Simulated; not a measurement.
# V_B-H (−1) in a 96-atom cell of B (R-3m), part 2 of 2

Aim: the structure, spin and electronic states of V_B-H in B (R-3m) with charge −1. The model is a cell of 96 host atoms with 1 B taken out and 1 H put in.

Plane-wave PAW DFT, PBEsol; relaxation and single points of a defect supercell at fixed charge in a uniform background.

So far: The starting structure; Geometry, PBEsol.

### 2. Geometry, PBEsol (continued)

Level of this step: plane-wave PAW DFT, PBEsol; relaxation of all atoms of a defect supercell at fixed charge in a uniform background; PAW set soft_1.

Step by step:

```csv
step,energy less that of the first step (eV),largest force component (eV/Å)
1,0.0000,2.3495
2,-2.0063,1.2824
3,-2.8175,0.6286
4,-2.8539,0.2107
5,-2.8661,0.2949
6,-2.9626,0.6756
7,-3.0425,0.4255
8,-3.1329,0.5105
9,-3.2244,0.5191
10,-3.2910,0.5341
11,-3.3167,0.3253
12,-3.2679,0.6123
13,-3.3356,0.0417
14,-3.3361,0.0146
```

Relaxation step 12 was tried and not accepted.

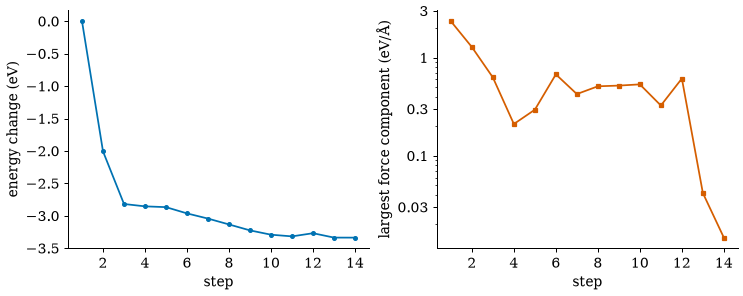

Energy and largest force along the relaxation.

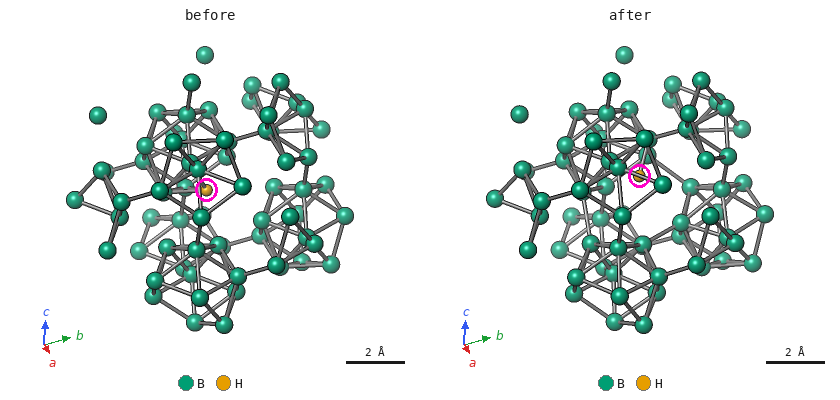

Before and after: the atoms that start within 5 Å of the centre. H96, which moves most, is ringed if it is among them. Bonds to atoms that aren't drawn are left out.

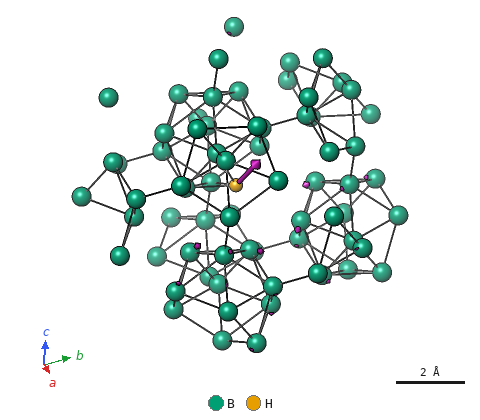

Displacements in the relaxation from the typed sites near the centre, exaggerated, the mean shift taken out; the longest in the cell stands for 0.86 Å. Bonds to atoms that aren't drawn are left out.

The atoms that moved most (Å, from the sites as typed, ahead of the random displacement, the mean shift of all atoms taken out):

```csv
atom,dx,dy,dz,length
H96,-0.216,-0.133,0.822,0.860
B36,0.162,-0.024,0.006,0.164
B60,-0.158,-0.024,0.006,0.160
B79,0.125,0.087,0.009,0.153
B80,-0.120,0.087,0.009,0.149
B9,0.076,-0.053,-0.004,0.093
B7,-0.072,-0.054,-0.004,0.090
B30,0.077,0.000,-0.013,0.078
```

The largest force component ends at 0.0146 eV/Å, within the tolerance of 0.02 eV/Å. The energy fell by 3.34 eV, counted from the randomly displaced start.

The atoms nearest to the centre after the run:

```csv
atom,distance (Å)
H96,0.774
B74,1.784
B35,1.812
B58,1.818
B29,1.822
B52,1.828
B79,2.011
B80,2.015
```

Neighbours of the added atoms: H96: B52 1.33, B29 1.33, B58 2.09 Å.

Among the atoms that came to bonding distance: B29–H96 1.33 Å (from 1.89); B52–H96 1.33 Å (from 1.67); B80–B79 1.75 Å (from 1.99).

### 3. Single point

The relaxed structure is kept and the sampling changed to a 2×2×2 shifted mesh. This run also reports how far each state near the gap is spread, and the spin density at the nuclei.

The sampling is now a 2×2×2 shifted mesh.

qm1_M1.point/input.yaml reads:

```yaml
crystal:
  checkpoint: "../qm1_M1.relax.run"
  host: checkpoint
total_charge: -1
basis:
  ecutwfc: 420
  xc_grid: 2
hamiltonian:
  xc: pbesol
  pseudopotentials: { kind: paw, paw: { folder: soft_1 }, xc_functional: pbe }
kpoints:
  mp_grid: { grid: [2, 2, 2], shift: [0.5, 0.5, 0.5] }
magnetization:
  spin_polarized: true
  initial_magnetization: 1
  spin_locking: { lock_magnetization: hard }
scf:
  occupations: { method: fermi_dirac, width: 0.01 }
  max_iter: 80
output:
  forces: true
  eigenvalues: true
  charged_corrections:
    epsilon: [10.4, 10.4, 7.74]
    static_epsilon: [10.58, 10.58, 7.78]
    defect_position: [0.610794, 0.610794, 0.314904]
  eigenstates: { localisation: true }
  populations: true
  efg: {}
checkpoint:
  read: "../qm1_M1.relax.run"
  write: "../qm1_M1.point.run"
  compress: false
  write_wavefunctions: false
  write_every: 100000
```

The run is started by

```console
dft run input.yaml --threads 4 --pin off --max-ram 7536MiB --backend cpu --events-out ev --progress --plain --runs-dir out
```

Numbers of over 12 decimals in the logs are rounded to 6 here.

What it wrote:

```text
Error: inconsistent input (output.charged_corrections.static_epsilon): in a host of one element the moves of its sublattices along the charge's field cancel in the sum by which one of two constants is taken: a run that moves no atom types one constant, with [...]
```

The job ended after 0.18 s (4 threads of Arm Neoverse V1, shared host; peak memory 0.081 GiB).

The input was rejected at the start.

The program's message: “Error: inconsistent input (output.charged_corrections.static_epsilon): in a host of one element the moves of its sublattices along the charge's field cancel in the sum by which one of two constants is …”

### 4. Results

```json
{
  "charge": "−1",
  "total moment": "1.00 μB, locked in the input",
  "energy gained in the first finished relaxation of this state as set up": "3.34 eV, from the start as set up",
  "largest displacement from the places given at the start": "0.86 Å",
  "atoms nearest to the centre": "H 0.77, B 1.78, B 1.81, B 1.82, B 1.82, B 1.83 Å"
}
```

In words: At charge −1 the cell relaxes by 3.34 eV from its start (a figure that depends in part on that start) in its first finished relaxation; after the last one (PBEsol) atoms stand up to 0.86 Å from the places given at the start. The energy fell by 3.336 eV from the randomly displaced start; against the sites as typed, H96 ends farthest off, by 0.86 Å, once the mean shift is taken out. The character of the states at the filling edge was not obtained, because no run with that analysis finished for this charge. Limits: one k-point off the zone centre stands for the whole zone; PBEsol makes the gap too small and tends to spread out bound carriers.

[Logs are printed without paths, hosts, clocks, repeated set-up lines and the standing remarks that a program may print on its own settings, such as how far it seeks lower states.]

[Hosts, paths, dates, database ids (printed as entryN), source tags and the programs' standing remarks are cut or masked in the printed files.]

[A defect's name tells the site on which it was built; relaxed atoms can leave that site.]

[For some hosts the program warned that the k-mesh of the response run may be too coarse for force constants and the static dielectric constant; such warnings are not shown here.]
